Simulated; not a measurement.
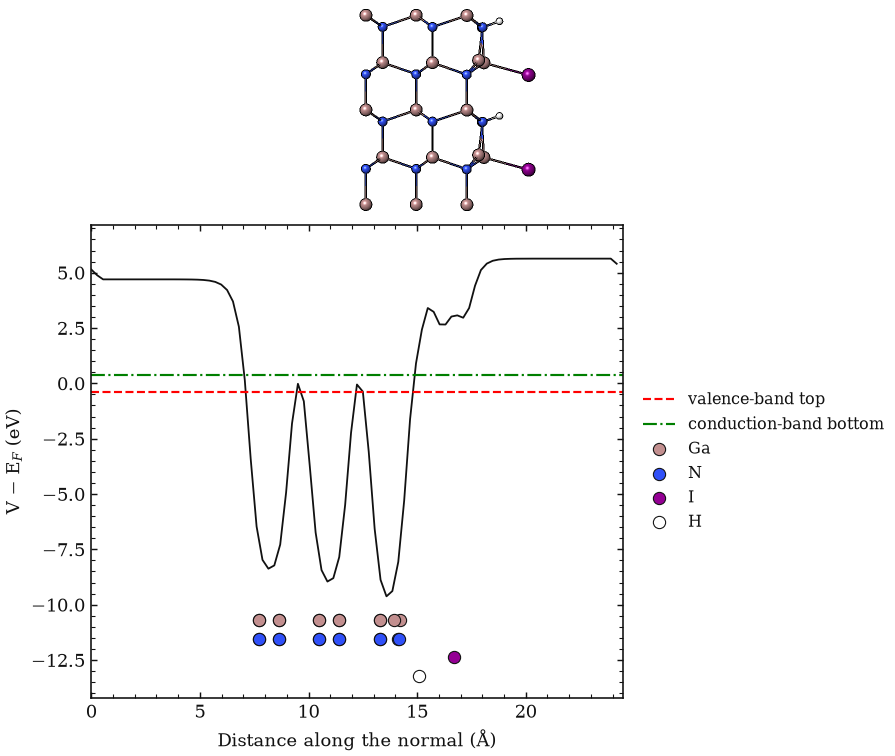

Describe the figure.

Plane-averaged electrostatic potential energy of an electron across the slab; circles at the bottom mark the heights of the atoms. The structure is drawn too. System: a (100) slab cut from GaN (P6_3mc), of composition Ga₁₂HIN₁₂ (not the bulk's), ended by GaN planes, 26 atoms in the cell, the whole at its places in the relaxed adsorbed structure. Computed with an electronic-structure code: DFT PBE+D3(BJ), scalar-relativistic, plane waves, PAW, no spin polarisation, 3×3×1 k mesh, Gaussian smearing of 0.05 eV.

From the vacuum level at the right face the ionisation potential is 6.02 eV and the electron affinity 5.25 eV; at the left face they are 5.08 and 4.31 eV. The slab's gap, their difference before rounding, is 0.77 eV. The vacuum level is 0.94 eV higher at the right than at the left, so the slab carries a dipole along its normal; the ramp in the vacuum, at or near the edge of the plot, is the dipole correction that keeps each side flat. The outermost atoms are 9.0 Å apart, which leaves 15.5 Å of vacuum in a cell 24.5 Å high.

The atoms aren't at rest in this cell (largest force 2.5 eV/Å), so the relaxed material can differ. Spin-orbit coupling is left out, which matters for I.

Run time: the PBE+D3(BJ) single point behind this (26 atoms in its input) took 49 s of wall time on 4 threads of Arm Neoverse N1, with a peak memory of 2.4 GiB. Launch command: `dft run input.yaml --threads 4 --pin off --max-ram 10240MiB --backend cpu --events-out ev --progress --plain --runs-dir out`. The host was shared with other jobs. The program was a development build.
